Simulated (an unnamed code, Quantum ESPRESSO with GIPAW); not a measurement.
# Solid-state NMR of AgI by GIPAW

Aim: the magnetic shielding tensor of every site in AgI and the field gradients at its nuclei.

Calculated with Quantum ESPRESSO with GIPAW 8.0dev (patched build); DFT, PBEsol, plane-wave PAW (pslibrary 1.0.0 recipes), scalar-relativistic, GIPAW; a patched development version of the program.

## Step 1: Set-up

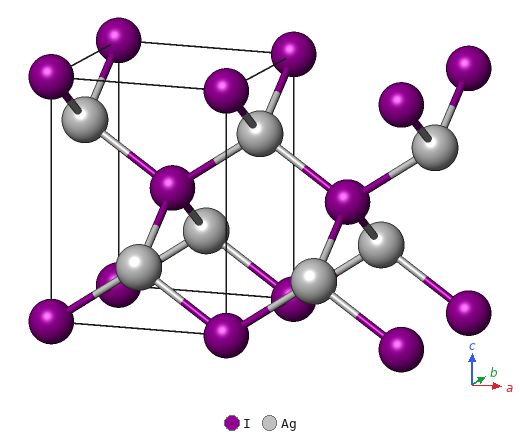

The cell as given, slightly off an axis (iodine purple, silver light grey). 2×1×1 cells are drawn. This picture shows the conventional cell, with its axes. Some periodic images of atoms are drawn too.

Coordinates:

```cif
data_structure
_symmetry_space_group_name_H-M 'I-4m2'
_symmetry_Int_Tables_number 119
_cell_length_a 4.7892
_cell_length_b 4.7892
_cell_length_c 6.3895
_cell_angle_alpha 90.000
_cell_angle_beta 90.000
_cell_angle_gamma 90.000
_cell_volume 146.55
loop_
_atom_site_label
_atom_site_type_symbol
_atom_site_symmetry_multiplicity
_atom_site_Wyckoff_symbol
_atom_site_fract_x
_atom_site_fract_y
_atom_site_fract_z
_atom_site_occupancy
I1 I 2 a 0.00000 0.00000 0.00000 1
Ag1 Ag 2 d 0.50000 0.00000 0.25000 1
```

The cell is a computed entry of the Materials Project; it need not be the form that is stable at ambient conditions.

A relaxation of the atoms beforehand (unnamed code) moved none by more than 0.003 Å.

## Step 2: Self-consistent run

The shielding is a linear response of the occupied states, which this run provides. It is converged far beyond what an energy needs, since the response uses the wavefunctions themselves. No empty states are asked for: the response is solved without them. The mesh has a spacing of 0.27 Å⁻¹ at most. The PAW files were made with ld1.x from the pslibrary 1.0.0 recipes, with GIPAW reconstruction switched on.

Contents of scf.in:

```
&control
  calculation = 'scf'
  prefix = 'x'
  outdir = './tmp/'
  pseudo_dir = './'
/
&system
  ibrav = 0
  nat = 2
  ntyp = 2
  ecutwfc = 55
  ecutrho = 330
  nbnd = 9
/
&electrons
  conv_thr = 1.0d-10
  mixing_beta = 0.7
  electron_maxstep = 100
/
ATOMIC_SPECIES
  I 126.904 I.pbesol-n-kjpaw_psl.1.0.0-gipaw.UPF
  Ag 107.868 Ag.pbesol-n-kjpaw_psl.1.0.0-gipaw.UPF
CELL_PARAMETERS angstrom
  -2.39458000 2.39458000 3.19477300
  2.39458000 -2.39458000 3.19477300
  2.39458000 2.39458000 -3.19477300
ATOMIC_POSITIONS crystal
  I 0.00000000 0.00000000 0.00000000
  Ag 0.25000000 0.75000000 0.50000000
K_POINTS automatic
  7 7 7 0 0 0
```

Run with:

```bash
$ mpirun -np 4 pw.x -nk 4 -in scf.in > scf.out
```

The log of the run:

```text
[...]
as large as its charge; the limit is 4.5
     Functions over the limit replaced by smooth ones with the moment of the charge, as mend_augmentation asks: 1
     This moves results (see INPUT_PW). Waves and levels in the save fit builds from 8.0dev_s219 on
     using ibrav=0 with symmetry is DISCOURAGED, use correct ibrav instead

     bravais-lattice index     =            0
     lattice parameter (alat)  =       8.7978  a.u.
     unit-cell volume          =     494.4875 (a.u.)^3
     number of atoms/cell      =            2
     number of atomic types    =            2
     number of electrons       =        18.00
     number of Kohn-Sham states=            9
     kinetic-energy cutoff     =      55.0000  Ry
     charge density cutoff     =     330.0000  Ry
     scf convergence threshold =      1.0E-10
     mixing beta               =       0.7000
     number of iterations used =            8  plain     mixing
     Exchange-correlation= SLA-PW-PSX-PSC
                           (   1   4  10   8   0   0   0)
[...]
I                 7.00   126.90400     I ( 1.00)
     Ag               11.00   107.86800     Ag( 1.00)

      8 Sym. Ops. (no inversion) found
[...]
number of k points=    40
[...]
Dense  grid:    50031 G-vectors     FFT dimensions: (  54,  54,  54)

     Smooth grid:    27321 G-vectors     FFT dimensions: (  45,  45,  45)

     Initial potential from superposition of free atoms

     starting charge      17.9996, renormalised to      18.0000
     Starting wfcs are   13 randomized atomic wfcs

     Self-consistent Calculation

     iteration #  1     ecut=    55.00 Ry     beta= 0.70
     Davidson diagonalization with overlap
     ethr =  1.00E-02,  avg # of iterations =  1.0

     Threshold (ethr) on eigenvalues was too large:
     Diagonalizing with lowered threshold

     Davidson diagonalization with overlap
     ethr =  1.90E-04,  avg # of iterations =  3.9

     total energy              =    -723.16618227 Ry
     estimated scf accuracy    <       0.02415180 Ry

     iteration #  2     ecut=    55.00 Ry     beta= 0.70
     Davidson diagonalization with overlap
     ethr =  1.34E-04,  avg # of iterations =  2.7

     total energy              =    -723.17381916 Ry
     estimated scf accuracy    <       0.02236067 Ry

     iteration #  3     ecut=    55.00 Ry     beta= 0.70
[...]
total energy              =    -723.17794178 Ry
     estimated scf accuracy    <       0.00016579 Ry

[...]
total energy              =    -723.17814477 Ry
[...]
iteration # 11     ecut=    55.00 Ry     beta= 0.70
     Davidson diagonalization with overlap
     ethr =  2.38E-12,  avg # of iterations =  6.3

     total energy              =    -723.17814477 Ry
     estimated scf accuracy    <          5.9E-10 Ry

     iteration # 12     ecut=    55.00 Ry     beta= 0.70
     Davidson diagonalization with overlap
     ethr =  2.38E-12,  avg # of iterations =  2.0

     End of self-consistent calculation
     [one-electron energies left out]

!    total energy              =    -723.17814477 Ry
     total all-electron energy =    -24854.248331 Ry
     estimated scf accuracy    <          7.5E-11 Ry

     The total energy is the sum of the following terms:
     one-electron contribution =     -32.38846005 Ry
     hartree contribution      =      31.95804586 Ry
     xc contribution           =     -37.80103336 Ry
     ewald contribution        =     -71.96452799 Ry
     one-center paw contrib.   =    -612.98216924 Ry

     convergence has been achieved in  12 iterations
[...]
JOB DONE.
```

It converged in 12 cycles to an estimated accuracy of 7e-11 Ry, on 40 irreducible k-points.

## Step 3: Shieldings

The job finds the current that a weak uniform field induces (applied as a long wave, q_gipaw) and the field that this current makes at each nucleus. On atoms with p or d valence electrons much of the paramagnetic part arises close to the nucleus, where the PAW partial waves rebuild the true states. pawproj makes the reconstruction use the PAW data sets' own projectors.

Contents of nmr.in:

```
&inputgipaw
  job = 'nmr'
  prefix = 'x'
  tmp_dir = './tmp/'
  restart_mode = 'from_scratch'
  verbosity = 'low'
  q_gipaw = 0.01
  spline_ps = .true.
  conv_threshold = 1.0d-14
  use_nmr_macroscopic_shape = .false.
  pawproj(1) = .true.
  pawproj(2) = .true.
/
```

Run with:

```bash
$ mpirun -np 4 gipaw.x -in nmr.in > nmr.out
```

The log of the run:

```text
[banner, memory and clock lines left out]
[a note of our patched build left out]

     Parallelizing q-star over 1 images

     IMPORTANT: XC functional enforced from input :
     Exchange-correlation= PBESOL
                           (   1   4  10   8   0   0   0)
     Any further DFT definition will be discarded
     Please, verify this is what you really want

     In I.pbesol-n-kjpaw_psl.1.0.0-gipaw.UPF the largest augmentation function (projectors 1 and 4, L = 1) is 6.5 times
     as large as its charge; the limit is 4.5
     Functions over the limit replaced by smooth ones with the moment of the charge, as in the saved run: 1

[...]
alpha_pv=     25.1064 eV

     spline_ps is .false., expect some extrapolation errors

     q-space interpolation up to    66.00 Rydberg

     GIPAW job: nmr
     NMR macroscopic correction: no
[...]
Computing the magnetic susceptibility     isolve=0    ethr=  0.1000E-13
     Starting from scratch
     k-point #    1 of    40      pool #  1
[...]
End of magnetic susceptibility calculation

     f-sum rule (1st term):
           -16.8577          0.0000         -0.0000
             0.0000        -16.8577          0.0000
            -0.0000          0.0000        -16.8591

     f-sum rule (2nd term):
            -0.0038         -0.0000         -0.0000
            -0.0000         -0.0038          0.0000
             0.0000          0.0000         -0.0033

     f-sum rule (should be   -16.8476):
           -16.8615          0.0000         -0.0000
             0.0000        -16.8615          0.0000
            -0.0000          0.0000        -16.8624

[... susceptibilities left out ...]
     Contributions to the NMR chemical shifts: -------------------------------

     Macroscopic shape contribution in ppm:                    0.00
             0.0000          0.0000          0.0000
             0.0000          0.0000          0.0000
             0.0000          0.0000          0.0000

     Core contribution in ppm:

     Atom  1  I   pos: (  0.000000  0.000000  0.000000)  core sigma:        5695.55
     Atom  2  Ag  pos: (  0.514344  0.000000  0.343111)  core sigma:        4672.98

     Bare contribution in ppm:

     Atom  1  I   pos: (  0.000000  0.000000  0.000000)  bare sigma:          47.08
[...]
Atom  2  Ag  pos: (  0.514344  0.000000  0.343111)  bare sigma:          33.88
[...]
Diamagnetic contribution in ppm:

     Atom  1  I   pos: (  0.000000  0.000000  0.000000)  dia sigma:          -1.93
[...]
Atom  2  Ag  pos: (  0.514344  0.000000  0.343111)  dia sigma:          61.92
[...]
Paramagnetic contribution in ppm:

     Atom  1  I   pos: (  0.000000  0.000000  0.000000)  para sigma:       -2080.38
[...]
Atom  2  Ag  pos: (  0.514344  0.000000  0.343111)  para sigma:        -559.66
[...]
Paramagnetic US occ-occ contribution in ppm:

     Atom  1  I   pos: (  0.000000  0.000000  0.000000)  para_oo sigma:         -10.65
[...]
Atom  2  Ag  pos: (  0.514344  0.000000  0.343111)  para_oo sigma:           2.49
[...]
Paramagnetic US L_R Q_R contribution in ppm:

     Atom  1  I   pos: (  0.000000  0.000000  0.000000)  para_lq sigma:         886.33
[...]
Atom  2  Ag  pos: (  0.514344  0.000000  0.343111)  para_lq sigma:       -1335.15
[...]
Total NMR chemical shifts in ppm: ---------------------------------------
     (adopting the Simpson convention for anisotropy and asymmetry)-----------

     Atom  1  I   pos: (  0.000000  0.000000  0.000000)  Total sigma:        4536.00
          4532.7878         -0.0000          0.0000
            -0.0000       4532.7878          0.0000
             0.0000         -0.0000       4542.4285

     I       1    anisotropy:      9.64    eta:    0.0000
[...]
Atom  2  Ag  pos: (  0.514344  0.000000  0.343111)  Total sigma:        2876.46
          2900.0929         -0.0000          0.0000
            -0.0000       2900.0929         -0.0000
             0.0000         -0.0000       2829.1835

     Ag      2    anisotropy:    -70.91    eta:    0.0000
[...]
```

The f-sum rule is met to 0.015 of 16.8 (0.09 %). Converged shieldings require that this miss be small, but a small miss does not prove them. This build smooths some augmentation functions of the files as it reads them, which, it says, moves results; by how much was not measured here.

From the symmetric part of each tensor, with principal values σ11 ≤ σ22 ≤ σ33: σ_iso is their mean, the span is σ33 − σ11 and the skew 3(σ_iso − σ22)/span. (gipaw.x prints an anisotropy in another convention.)

| site | atom no. | atoms in cell | σ_iso (ppm) | span (ppm) | skew |
| --- | --- | --- | --- | --- | --- |
| I | 1 | 1 | 4536 | 10 | 1.00 |
| Ag | 2 | 1 | 2876 | 71 | -1.00 |

The macroscopic shape term is switched off. For a spherical sample the valence susceptibility of this run would add about 14 ppm to every site, a rough estimate, since the susceptibility converges slowly and lacks part of the PAW terms. Differences within the crystal don't depend on it, but shieldings of different compounds can't be compared to better than about that much without it.

An axis of order three or more runs through I and Ag, so two principal values coincide and the skew is ±1. In this run the largest span is that of Ag (site symmetry -4m2), with principal values 2829, 2900 and 2900 ppm.

## Step 4: Quadrupolar couplings

127I has a quadrupole moment, which couples to the field gradient and broadens the lines. The gradient is a property of the ground-state density and needs no response; it is taken from a second code that counts the whole PAW charge. C_Q = eQV_zz/h, with Q = -0.68822 barn for 127I.

This step: DFT, PBEsol, plane-wave PAW, default files (PAW set soft_2), scalar-relativistic, field gradients (unnamed code), on the same atoms.

Contents of input.yaml:

```yaml
crystal:
  lattice:
    - [-2.39458, 2.39458, 3.194773]
    - [2.39458, -2.39458, 3.194773]
    - [2.39458, 2.39458, -3.194773]
  atoms:
    - { symbol: I, position: [0.0, 0.0, 0.0] }
    - { symbol: Ag, position: [0.25, 0.75, 0.5] }
kpoints:
  mp_grid: { grid: [7, 7, 7] }
scf:
  occupations: { method: fixed }
hamiltonian:
  xc: pbesol
output:
  forces: false
  stress: false
  efg: { quadrupole_moments_barn: { I: -0.68822 } }
```

Run with:

```bash
$ dft run input.yaml --threads 4 --pin off --max-ram 8192MiB --backend cpu --events-out ev --progress --plain --runs-dir out
```

The log of the run:

```text
[... set-up, SCF cycles and energies left out ...]
--- PAW observables at the nuclei: V_zz in 10²¹ V/m², potentials from the cell's mean, atoms counted from 1 ---
  atom   1  I  V_zz =    -3.573085   η = 0.0000   by run symmetry: allowed   C_q = +59.4600 MHz
  atom   2  Ag V_zz =    +0.931721   η = 0.0000   by run symmetry: allowed
[the lines on potentials at the nuclei are left out]
```

Wall time 1.6 s (4 threads); peak memory 0.42 GiB.

The same from gipaw.x, job efg, which warns that it leaves out the neighbours' augmentation charge. V_zz in 10²¹ V/m²:

| site | unnamed code | gipaw.x | η_Q, first | η_Q, second |
| --- | --- | --- | --- | --- |
| I | -3.573 | -3.585 | 0.00 | 0.00 |
| Ag | 0.932 | 0.932 | 0.00 | 0.00 |

Gradients over 0.05 agree within 1 %.

Among nuclei of half-integer spin the second-order effect is largest for 127I on I (spin 5/2, C_Q 59.46 MHz): at 9.4 T it moves the centre of gravity of the MAS line by -3263 ppm from δ_iso, and by a quarter of that at twice the field, by δ_Q = −(3/40)(C_Q/ν0)²(1 + η²/3)[I(I+1) − 3/4]/[I²(2I−1)²] × 10⁶ ppm with ν0 = 80.6 MHz. A line so broad is out of reach of MAS and is recorded static.

## Step 5: Sites, surroundings and shifts

Covalently bonded atoms count as neighbours within 1.18 times the sum of their radii. Otherwise a cation's neighbours lie within 1.2 times its shortest bond (1.3 for large cations, each anion's radius taken off where they differ), and an anion's are the cations that count it.

| site | atom no. | atoms in cell | surroundings | bonds (Å) | σ_iso (ppm) | C_Q (MHz) | η_Q |
| --- | --- | --- | --- | --- | --- | --- | --- |
| I | 1 | 1 | bound to Ag4 | 2.878 | 4536 | 59.5 | 0.00 |
| Ag | 2 | 1 | AgI4 | 2.878 | 2876 | - | - |

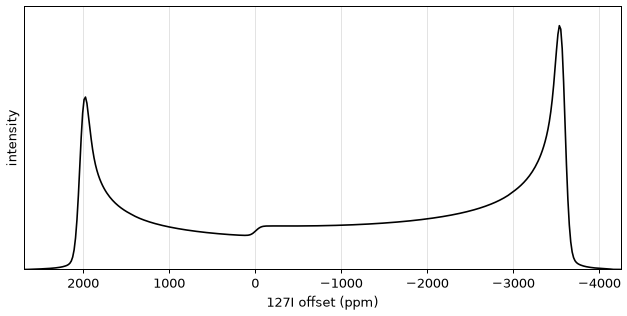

Simulated spectrum: 127I static powder, 16.4 T (140.7 MHz), central transition to second order, lines broadened by 112 ppm; the axis counts ppm from the isotropic position of I, as −Δσ; rigid lattice, with dipolar and J couplings and satellite transitions left out. Most prominent maxima (ppm: height): 1973: 0.71, -3535: 1.00.

## Step 6: Summary of results

| Property | Result |
| --- | --- |
| 127I shielding without shape term | 4536 ppm |
| 127I size of C_Q | 59.46 MHz |
| 109Ag shielding without shape term | 2876 ppm |

**Reading.** 127I has one site (bound to Ag4), with isotropic shielding 4536 ppm (shape term left out) and C_Q 59.46 MHz. A shift needs a reference, δ = σ_ref − σ, fixed on measured compounds; for 127I of this kind at this level too few were at hand, or they scattered too widely about a line, so none is given. No sound run at another cutoff or mesh is at hand, so convergence rests on the f-sum rule and on experience with these files. Spin-orbit coupling is missing, which matters for I; it can also move field gradients at such atoms, by some per cent and up to a factor of two. The scalar-relativistic files are used with non-relativistic response operators, which weighs most on the heavy atoms' own shieldings. This build of gipaw.x prints that it is not audited and that its numbers are no references by themselves. It also reports spline_ps as false although the input sets it; why was not traced. Without spin-orbit coupling, gradients at and beside the heavy atoms are unsure.

[Banner, clock, file and message-heading lines were taken out of the pw.x and gipaw.x logs.]

[Logs are printed without paths, hosts, clocks, repeated set-up lines and the standing remarks that a program may print on its own settings, such as how far it seeks lower states.]

[Hosts, paths, dates, database ids (printed as entryN), source tags and the programs' standing remarks are cut or masked in the printed files.]

[Where no reference line passes its bar on scatter, no shift is given, so a measured shift of this compound may stand uncompared.]
